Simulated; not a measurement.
# ZrCl+ (triplet): from Hartree-Fock to the top rungs, def2-SVP

How much of the correlation energy of ZrCl+ (triplet) does each wave-function method recover here?

The runs use an electronic-structure code, Gaussian basis; def2-SVP, core rule «outside noble gas», up to 9 orbitals frozen.

The runs, in order: UHF; CCSD(T) on ROHF; CCSD(T) on UHF; CISD; CCSDT(Q) on ROHF; CCSDT(Q) on UHF.

16 further runs of the same task are left out: 7 for a known fault of the program, 1 that didn't finish, 8 set aside as unsound or not needed.

## 1. What is computed

The geometry is a PBE0/def2-TZVP stationary point (not a proven minimum). No spin-orbit coupling is included. Elements past krypton take def2 core potentials.

2 atoms, charge 1, spin multiplicity 3.

Atoms are counted from 1 here; the program's logs count them from 0.

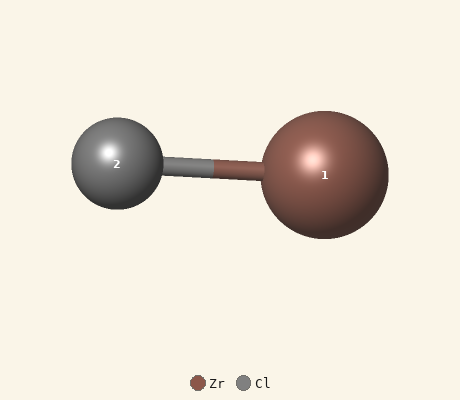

The geometry (zirconium brown, chlorine grey); atoms are numbered from 1 in the order of the file.

Geometry (Å):

```xyz
2

Zr    0.00000    0.00000    0.00000
Cl    0.00000    0.00000    2.22700
```

In the tables R marks a restricted open-shell determinant and U an unrestricted one; energies count from the table's Hartree-Fock row.

## 2. UHF

Input file in.yaml:

```yaml
crystal:
  periodic: [false, false, false]
  atoms:
    - {symbol: Zr, position_ang: [0.000000, 0.000000, 0.000000]}
    - {symbol: Cl, position_ang: [0.000000, 0.000000, 2.227000]}
basis:
  gaussian: {orbitals: def2-SVP}
total_charge: 1
magnetization: {spin_polarized: true, initial_magnetization: 2}
hamiltonian: {xc: hf}
output: {orbitals: {seedname: orbitals}}
```

Launch:

```sh
> dft run in.yaml --threads 1 --pin off --events-out ev --progress --plain --max-ram 2393MiB
```

Standard output:

```text
Functional definition: HF
  name "HF"
  cite "Fock, Z. Phys. 61, 126 (1930) doi:10.1007/BF01340294"
  parent pbe
  exchange = exact_x
  correlation = 0
488 factors; integrals over basis functions are off by at most 1.2e-3 eV
mean field evaluation 1: about -13754.2675 eV, gradient 2.5e1 eV
mean field evaluation 2: about -13754.2770 eV, gradient 2.5e1 eV
mean field evaluation 4: about -13758.7287 eV, gradient 2.2e0 eV
mean field evaluation 8: about -13758.9634 eV, gradient 6.6e-1 eV
mean field evaluation 16: about -13759.5040 eV, gradient 3.2e-4 eV
mean field evaluation 32: about -13759.9488 eV, gradient 3.8e-2 eV
mean field evaluation 64: about -13759.9395 eV, gradient 2.1e-1 eV
mean field evaluation 96: about -13759.2571 eV, gradient 4.3e0 eV
mean field evaluation 128: about -13759.4333 eV, gradient 5.8e-1 eV
mean field evaluation 160: about -13759.4738 eV, gradient 4.0e-1 eV
mean field evaluation 192: about -13758.8877 eV, gradient 8.0e-1 eV
mean field evaluation 224: about -13758.8723 eV, gradient 8.0e-1 eV
mean field evaluation 256: about -13759.9174 eV, gradient 8.4e-1 eV
mean field -13759.94874531 eV, -505.6687895620 hartree, gradient 1.2e-5 eV, S^2 2.010240; 7 other end points of the search recorded, 0 dependent functions left out
reference -13759.94874531 eV, -505.6687895620 hartree; 15, 13 occupied and 34, 36 virtual orbitals, 488 factors
Total energy: -13759.94874531 eV, -505.6687895620 hartree
```

Wall time 2.4 s (1 thread of Arm Neoverse V1, shared host).

From the report: ⟨S²⟩ of the determinant 2.010 (pure triplet: 2.00).

## 3. CCSD(T) on ROHF

Input file in.yaml:

```yaml
crystal:
  periodic: [false, false, false]
  atoms:
    - {symbol: Zr, position_ang: [0.000000, 0.000000, 0.000000]}
    - {symbol: Cl, position_ang: [0.000000, 0.000000, 2.227000]}
basis:
  gaussian: {orbitals: def2-SVP}
total_charge: 1
magnetization: {spin_polarized: false, initial_magnetization: 2}
correlation: {method: ccsd_t, electrons: outside_noble_gas}
output: {forces: true}
```

The command is unchanged.

Standard output:

```text
Functional definition: HF
  name "HF"
  cite "Fock, Z. Phys. 61, 126 (1930) doi:10.1007/BF01340294"
  parent pbe
  exchange = exact_x
  correlation = 0
488 factors; integrals over basis functions are off by at most 1.2e-3 eV
mean field evaluation 1: about -13754.3032 eV, gradient 3.3e1 eV
mean field evaluation 2: about -13754.3122 eV, gradient 3.3e1 eV
mean field evaluation 4: about -13758.6883 eV, gradient 3.1e0 eV
mean field evaluation 8: about -13758.9363 eV, gradient 8.2e-1 eV
mean field evaluation 16: about -13759.3966 eV, gradient 7.1e-4 eV
mean field evaluation 32: about -13759.8426 eV, gradient 1.3e-1 eV
mean field evaluation 64: about -13758.8977 eV, gradient 8.1e-1 eV
mean field evaluation 96: about -13759.8454 eV, gradient 2.5e-1 eV
mean field evaluation 128: about -13759.2935 eV, gradient 1.6e0 eV
mean field evaluation 160: about -13759.8469 eV, gradient 1.4e-1 eV
mean field evaluation 192: about -13759.6574 eV, gradient 9.1e-1 eV
mean field evaluation 224: about -13757.1961 eV, gradient 5.2e0 eV
mean field evaluation 256: about -13759.7528 eV, gradient 4.6e0 eV
mean field evaluation 288: about -13759.3433 eV, gradient 1.9e-1 eV
mean field evaluation 320: about -13756.3161 eV, gradient 1.9e1 eV
mean field evaluation 352: about -13759.8765 eV, gradient 3.3e-1 eV
mean field evaluation 384: about -13758.5033 eV, gradient 2.7e-3 eV
mean field evaluation 416: about -13759.3672 eV, gradient 4.8e-1 eV
mean field evaluation 448: about -13758.4356 eV, gradient 5.7e0 eV
mean field evaluation 480: about -13757.1314 eV, gradient 5.2e0 eV
mean field evaluation 512: about -13758.6101 eV, gradient 1.6e1 eV
mean field evaluation 544: about -13757.9372 eV, gradient 2.0e1 eV
mean field evaluation 576: about -13759.2931 eV, gradient 2.1e-1 eV
mean field evaluation 608: about -13759.8428 eV, gradient 2.8e-3 eV
mean field evaluation 640: about -13758.6952 eV, gradient 3.1e0 eV
mean field evaluation 672: about -13755.8869 eV, gradient 2.4e1 eV
mean field evaluation 704: about -13754.1941 eV, gradient 1.6e-3 eV
mean field evaluation 736: about -13754.1937 eV, gradient 3.9e-3 eV
mean field evaluation 768: about -13754.0551 eV, gradient 7.6e-2 eV
mean field evaluation 800: about -13753.5531 eV, gradient 2.2e-1 eV
mean field evaluation 832: about -13753.5417 eV, gradient 1.4e-3 eV
mean field evaluation 864: about -13756.9670 eV, gradient 2.2e1 eV
mean field evaluation 896: about -13753.8755 eV, gradient 1.3e1 eV
mean field evaluation 928: about -13759.3021 eV, gradient 2.4e0 eV
mean field evaluation 960: about -13759.2773 eV, gradient 5.1e0 eV
mean field evaluation 992: about -13759.2935 eV, gradient 1.4e-3 eV
mean field evaluation 1024: about -13759.3966 eV, gradient 4.3e-2 eV
mean field evaluation 1056: about -13757.8308 eV, gradient 1.0e1 eV
mean field evaluation 1088: about -13754.8545 eV, gradient 5.7e-2 eV
mean field evaluation 1120: about -13754.4133 eV, gradient 5.4e-1 eV
mean field evaluation 1152: about -13759.8428 eV, gradient 5.2e-3 eV
mean field evaluation 1184: about -13754.8656 eV, gradient 6.8e-1 eV
mean field evaluation 1216: about -13754.8551 eV, gradient 2.9e0 eV
mean field evaluation 1248: about -13759.3605 eV, gradient 5.9e-1 eV
mean field evaluation 1280: about -13758.3212 eV, gradient 4.7e0 eV
mean field evaluation 1312: about -13758.0607 eV, gradient 9.0e-2 eV
mean field evaluation 1344: about -13756.8453 eV, gradient 1.2e0 eV
mean field evaluation 1376: about -13754.0655 eV, gradient 3.6e-2 eV
mean field evaluation 1408: about -13758.7918 eV, gradient 1.0e1 eV
mean field evaluation 1440: about -13758.8216 eV, gradient 6.1e-1 eV
mean field evaluation 1472: about -13750.7504 eV, gradient 1.4e1 eV
mean field evaluation 1504: about -13759.8428 eV, gradient 9.2e-4 eV
mean field evaluation 1536: about -13759.3032 eV, gradient 3.0e-1 eV
mean field evaluation 1568: about -13758.7326 eV, gradient 5.2e-4 eV
mean field evaluation 1600: about -13759.3967 eV, gradient 9.4e-2 eV
mean field evaluation 1632: about -13754.1026 eV, gradient 1.5e-2 eV
mean field evaluation 1664: about -13759.3438 eV, gradient 3.9e-2 eV
mean field evaluation 1696: about -13758.8682 eV, gradient 8.9e-1 eV
mean field evaluation 1728: about -13754.8544 eV, gradient 6.9e-3 eV
mean field evaluation 1760: about -13754.0654 eV, gradient 2.8e-2 eV
mean field evaluation 1792: about -13754.3432 eV, gradient 1.8e-2 eV
mean field evaluation 1824: about -13758.7192 eV, gradient 1.9e0 eV
mean field evaluation 1856: about -13759.8428 eV, gradient 1.3e-3 eV
mean field evaluation 1888: about -13754.7994 eV, gradient 3.7e0 eV
mean field evaluation 1920: about -13759.3966 eV, gradient 2.0e-4 eV
mean field evaluation 1952: about -13759.7735 eV, gradient 1.2e0 eV
mean field evaluation 1984: about -13754.1026 eV, gradient 2.6e-4 eV
mean field -13759.84278530 eV, -505.6648956033 hartree, gradient 1.3e-6 eV, S^2 2.000000; 29 other end points of the search recorded, 0 dependent functions left out
mean field evaluation 2016: about -13759.5038 eV, gradient 8.2e-2 eV
mean field evaluation 2048: about -13759.9370 eV, gradient 1.3e0 eV
mean field evaluation 2080: about -13759.4701 eV, gradient 5.3e-1 eV
mean field evaluation 2112: about -13759.3918 eV, gradient 3.2e-1 eV
mean field evaluation 2144: about -13759.6374 eV, gradient 3.6e0 eV
mean field evaluation 2176: about -13758.6113 eV, gradient 2.0e-1 eV
determinant -13759.84278530 eV, -505.6648956033 hartree, with singles and doubles -13764.79911647 eV, -505.8470374143 hartree
determinant -13759.39664680 eV, -505.6485003160 hartree, with singles and doubles -13764.19546978 eV, -505.8248538075 hartree
determinant -13759.34384151 eV, -505.6465597574 hartree, with singles and doubles -13764.31127399 eV, -505.8291095338 hartree
determinant -13759.29347974 eV, -505.6447089965 hartree, with singles and doubles -13764.13680645 eV, -505.8226979701 hartree
determinant -13758.73255287 eV, -505.6240953139 hartree, with singles and doubles -13763.74876060 eV, -505.8084375479 hartree
determinant -13758.50332232 eV, -505.6156712467 hartree, with singles and doubles -13763.33829952 eV, -505.7933533815 hartree
determinant -13758.06086179 eV, -505.5994111220 hartree, with singles and doubles -13762.87148751 eV, -505.7761983568 hartree
determinant -13757.48133219 eV, -505.5781138020 hartree, with singles and doubles -13762.41467868 eV, -505.7594109418 hartree
determinant -13756.82091805 eV, -505.5538440303 hartree, with singles and doubles -13761.68645562 eV, -505.7326492380 hartree
determinant -13759.84278530 eV, -505.6648956033 hartree, with singles and doubles -13764.80111111 eV, -505.8471107158 hartree
determinant -13759.34384151 eV, -505.6465597574 hartree, with singles and doubles -13764.34234281 eV, -505.8302512920 hartree
9 core orbitals not correlated: weight in the atoms' cores, before any rotation towards them, 0.988 or more for the frozen orbitals, at most 0.010 for the correlated occupied ones
reference -13759.84278530 eV, -505.6648956033 hartree; 6, 4 occupied and 34, 36 virtual orbitals, 488 factors
second order -4.54897118 eV of doubles, -0.01146860 eV of singles
cycle   1  -4.95832557 eV  change    2.4e-7 eV  update   1.7e-6
cycle   2  -4.95832406 eV  change    1.5e-6 eV  update   9.5e-7
cycle   3  -4.95832375 eV  change    3.1e-7 eV  update   5.7e-7
cycle   4  -4.95832361 eV  change    1.3e-7 eV  update   1.8e-7
perturbative correction -0.18180524 eV, -0.0066812194 hartree
the calculation of the forces begins
Total energy: -13764.98291415 eV, -505.8537918546 hartree
Atom 0 at     0.000000     0.000000     0.000000 Å, force    -0.000000     0.000000    -0.691263 eV/Å
Atom 1 at     0.000000     0.000000     2.227000 Å, force     0.000000    -0.000000     0.691263 eV/Å
Dipole moment:     0.000000    -0.000000    -1.218094 e Å
```

It took 21 s on 1 thread of Arm Neoverse V1, shared host.

From the report: correlation -5.1401 eV; T1 0.028; largest double amplitude 0.03.

## 4. CCSD(T) on UHF

in.yaml: that of step 3 with these lines changed.

```diff
@@ -8,3 +8,3 @@
 total_charge: 1
-magnetization: {spin_polarized: false, initial_magnetization: 2}
+magnetization: {spin_polarized: true, initial_magnetization: 2}
 correlation: {method: ccsd_t, electrons: outside_noble_gas}
```

Same command.

Standard output:

```text
Functional definition: HF
  name "HF"
  cite "Fock, Z. Phys. 61, 126 (1930) doi:10.1007/BF01340294"
  parent pbe
  exchange = exact_x
  correlation = 0
488 factors; integrals over basis functions are off by at most 1.2e-3 eV
mean field evaluation 1: about -13754.2675 eV, gradient 2.5e1 eV
mean field evaluation 2: about -13754.2770 eV, gradient 2.5e1 eV
mean field evaluation 4: about -13758.7287 eV, gradient 2.2e0 eV
mean field evaluation 8: about -13758.9634 eV, gradient 6.6e-1 eV
mean field evaluation 16: about -13759.5040 eV, gradient 3.2e-4 eV
mean field evaluation 32: about -13759.9488 eV, gradient 3.8e-2 eV
mean field evaluation 64: about -13758.7881 eV, gradient 9.7e-1 eV
mean field evaluation 96: about -13756.2253 eV, gradient 6.7e0 eV
mean field evaluation 128: about -13759.4629 eV, gradient 5.7e-1 eV
mean field evaluation 160: about -13759.4250 eV, gradient 4.5e-1 eV
mean field evaluation 192: about -13759.6147 eV, gradient 1.4e-3 eV
mean field evaluation 224: about -13757.9539 eV, gradient 4.6e0 eV
mean field evaluation 256: about -13759.3624 eV, gradient 2.8e0 eV
mean field evaluation 288: about -13754.6759 eV, gradient 8.0e-1 eV
mean field evaluation 320: about -13759.5040 eV, gradient 2.5e-6 eV
mean field evaluation 352: about -13754.1330 eV, gradient 1.2e-1 eV
mean field evaluation 384: about -13759.4160 eV, gradient 3.4e-4 eV
mean field evaluation 416: about -13758.6211 eV, gradient 5.8e-1 eV
mean field evaluation 448: about -13758.8295 eV, gradient 1.4e0 eV
mean field evaluation 480: about -13758.1348 eV, gradient 4.1e-3 eV
mean field evaluation 512: about -13758.1570 eV, gradient 4.3e-1 eV
mean field evaluation 544: about -13756.8335 eV, gradient 3.5e0 eV
mean field evaluation 576: about -13759.5032 eV, gradient 7.3e-2 eV
mean field evaluation 608: about -13759.4985 eV, gradient 1.4e-1 eV
mean field evaluation 640: about -13759.9487 eV, gradient 3.7e-2 eV
mean field evaluation 672: about -13756.7748 eV, gradient 9.6e0 eV
mean field evaluation 704: about -13758.8077 eV, gradient 3.7e-2 eV
mean field evaluation 736: about -13755.3514 eV, gradient 1.4e-3 eV
mean field evaluation 768: about -13755.3514 eV, gradient 4.7e-3 eV
mean field evaluation 800: about -13755.2516 eV, gradient 1.9e-3 eV
mean field evaluation 832: about -13754.4532 eV, gradient 2.6e0 eV
mean field evaluation 864: about -13754.4503 eV, gradient 2.0e-2 eV
mean field evaluation 896: about -13754.6916 eV, gradient 3.1e-1 eV
mean field evaluation 928: about -13754.6831 eV, gradient 2.3e-3 eV
mean field evaluation 960: about -13759.9181 eV, gradient 7.1e-1 eV
mean field evaluation 992: about -13759.9472 eV, gradient 1.3e-1 eV
mean field evaluation 1024: about -13759.4055 eV, gradient 1.4e0 eV
mean field evaluation 1056: about -13759.5040 eV, gradient 4.1e-3 eV
mean field evaluation 1088: about -13753.9884 eV, gradient 9.5e0 eV
mean field evaluation 1120: about -13759.8982 eV, gradient 7.2e-1 eV
mean field evaluation 1152: about -13758.6116 eV, gradient 6.1e-2 eV
mean field evaluation 1184: about -13757.5347 eV, gradient 9.0e-2 eV
mean field evaluation 1216: about -13759.5039 eV, gradient 8.2e-3 eV
mean field evaluation 1248: about -13759.9487 eV, gradient 5.6e-4 eV
mean field evaluation 1280: about -13759.4069 eV, gradient 1.4e0 eV
mean field evaluation 1312: about -13759.5040 eV, gradient 9.7e-3 eV
mean field evaluation 1344: about -13758.6117 eV, gradient 7.3e-4 eV
mean field evaluation 1376: about -13758.1348 eV, gradient 3.5e-3 eV
mean field evaluation 1408: about -13754.6184 eV, gradient 6.7e0 eV
mean field evaluation 1440: about -13756.8930 eV, gradient 1.9e0 eV
mean field evaluation 1472: about -13756.8952 eV, gradient 1.6e-3 eV
mean field evaluation 1504: about -13753.5819 eV, gradient 7.1e0 eV
mean field evaluation 1536: about -13751.3629 eV, gradient 8.5e0 eV
mean field evaluation 1568: about -13758.8077 eV, gradient 1.1e-2 eV
mean field evaluation 1600: about -13754.0552 eV, gradient 9.9e0 eV
mean field evaluation 1632: about -13754.9344 eV, gradient 4.8e-4 eV
mean field evaluation 1664: about -13756.8691 eV, gradient 8.6e0 eV
mean field evaluation 1696: about -13754.1682 eV, gradient 7.5e0 eV
mean field evaluation 1728: about -13759.5039 eV, gradient 3.9e-3 eV
mean field evaluation 1760: about -13759.9478 eV, gradient 1.0e-1 eV
mean field evaluation 1792: about -13757.6133 eV, gradient 5.2e0 eV
mean field evaluation 1824: about -13759.0132 eV, gradient 7.3e-1 eV
mean field evaluation 1856: about -13759.4043 eV, gradient 1.6e0 eV
mean field evaluation 1888: about -13759.1248 eV, gradient 2.7e0 eV
mean field evaluation 1920: about -13759.9487 eV, gradient 2.7e-4 eV
mean field evaluation 1952: about -13754.1326 eV, gradient 1.2e-1 eV
mean field evaluation 1984: about -13754.9217 eV, gradient 2.8e-1 eV
mean field evaluation 2016: about -13759.8549 eV, gradient 1.1e0 eV
mean field evaluation 2048: about -13758.9284 eV, gradient 6.3e-1 eV
mean field evaluation 2080: about -13757.7729 eV, gradient 3.5e0 eV
mean field evaluation 2112: about -13759.5040 eV, gradient 6.0e-6 eV
mean field -13759.94874531 eV, -505.6687895620 hartree, gradient 1.9e-6 eV, S^2 2.010240; 28 other end points of the search recorded, 0 dependent functions left out
determinant -13759.94874531 eV, -505.6687895620 hartree, with singles and doubles -13764.87109508 eV, -505.8496825794 hartree
determinant -13759.50395336 eV, -505.6524437591 hartree, with singles and doubles -13764.27374549 eV, -505.8277303869 hartree
determinant -13759.41597545 eV, -505.6492106308 hartree, with singles and doubles -13764.36272820 eV, -505.8310004412 hartree
determinant -13759.39267634 eV, -505.6483544042 hartree, with singles and doubles -13764.20884035 eV, -505.8253451671 hartree
determinant -13758.80772092 eV, -505.6268576891 hartree, with singles and doubles -13763.79735391 eV, -505.8102233192 hartree
determinant -13758.61167021 eV, -505.6196529582 hartree, with singles and doubles -13763.41450267 eV, -505.7961537959 hartree
determinant -13758.13481738 eV, -505.6021289399 hartree, with singles and doubles -13762.92793084 eV, -505.7782726106 hartree
determinant -13757.53454548 eV, -505.5800693545 hartree, with singles and doubles -13762.44799455 eV, -505.7606352773 hartree
determinant -13756.89523574 eV, -505.5565751548 hartree, with singles and doubles -13761.73421094 eV, -505.7344042137 hartree
determinant -13759.94874531 eV, -505.6687895620 hartree, with singles and doubles -13764.87321609 eV, -505.8497605252 hartree
determinant -13759.41597545 eV, -505.6492106308 hartree, with singles and doubles -13764.38913253 eV, -505.8319707826 hartree
9 core orbitals not correlated: weight in the atoms' cores, before any rotation towards them, 0.988 or more for the frozen orbitals, at most 0.010 for the correlated occupied ones
reference -13759.94874531 eV, -505.6687895620 hartree; 6, 4 occupied and 34, 36 virtual orbitals, 488 factors
second order -4.53437677 eV of doubles, -0.00000000 eV of singles
cycle   1  -4.92447046 eV  change    3.2e-7 eV  update   1.9e-6
cycle   2  -4.92446874 eV  change    1.7e-6 eV  update   1.1e-6
cycle   3  -4.92446838 eV  change    3.5e-7 eV  update   6.5e-7
cycle   4  -4.92446836 eV  change    1.8e-8 eV  update   2.1e-7
perturbative correction -0.18000348 eV, -0.0066150057 hartree
the calculation of the forces begins
Total energy: -13765.05321715 eV, -505.8563754422 hartree
Atom 0 at     0.000000     0.000000     0.000000 Å, force     0.000000    -0.000000    -0.707078 eV/Å
Atom 1 at     0.000000     0.000000     2.227000 Å, force    -0.000000    -0.000000     0.707078 eV/Å
Dipole moment:     0.000000     0.000000    -1.224803 e Å
```

Run time: 23 s. Hardware: 1 thread of Arm Neoverse V1, shared host.

From the report: ⟨S²⟩ of the determinant 2.010 (pure triplet: 2.00); correlation -5.1045 eV; T1 0.025; largest double amplitude 0.03.

## 5. CISD

Input file in.yaml:

```yaml
crystal:
  periodic: [false, false, false]
  atoms:
    - {symbol: Zr, position_ang: [0.000000, 0.000000, 0.000000]}
    - {symbol: Cl, position_ang: [0.000000, 0.000000, 2.227000]}
basis:
  gaussian: {orbitals: def2-SVP}
total_charge: 1
magnetization: {spin_polarized: false, initial_magnetization: 2}
correlation: {active_space: {ras: {orbitals: [4, 2, 34], electrons: 10, max_holes: 2, max_particles: 2}, fixed_orbitals: true}}
```

Same command.

Standard output:

```text
Functional definition: HF
  name "HF"
  cite "Fock, Z. Phys. 61, 126 (1930) doi:10.1007/BF01340294"
  parent pbe
  exchange = exact_x
  correlation = 0
488 factors; integrals over basis functions are off by at most 1.2e-3 eV
mean field evaluation 1: about -13754.3032 eV, gradient 3.3e1 eV
mean field evaluation 2: about -13754.3122 eV, gradient 3.3e1 eV
mean field evaluation 4: about -13758.6883 eV, gradient 3.1e0 eV
mean field evaluation 8: about -13758.9363 eV, gradient 8.2e-1 eV
mean field evaluation 16: about -13759.3966 eV, gradient 7.1e-4 eV
mean field evaluation 32: about -13759.8426 eV, gradient 1.3e-1 eV
mean field evaluation 64: about -13759.3580 eV, gradient 6.6e-1 eV
mean field evaluation 96: about -13759.3439 eV, gradient 5.8e-1 eV
mean field evaluation 128: about -13758.5533 eV, gradient 5.5e-1 eV
mean field evaluation 160: about -13759.8356 eV, gradient 8.4e-1 eV
mean field evaluation 192: about -13759.3894 eV, gradient 5.8e-1 eV
mean field evaluation 224: about -13759.1590 eV, gradient 3.5e0 eV
mean field evaluation 256: about -13758.7189 eV, gradient 8.0e-1 eV
mean field -13759.84278530 eV, -505.6648956033 hartree, gradient 1.3e-6 eV, S^2 2.000000; 25 other end points of the search recorded, 0 dependent functions left out
reference -13759.84278530 eV, -505.6648956033 hartree; 15, 13 occupied and 34, 36 virtual orbitals, 488 factors
state -13764.54139152 eV, -505.8375661970 hartree
Total energy: -13764.54139152 eV, -505.8375661970 hartree
```

Run time: 6 s. Hardware: 1 thread of Arm Neoverse V1, shared host.

From the report: 43,250 determinants.

[end of part 1 of 2]
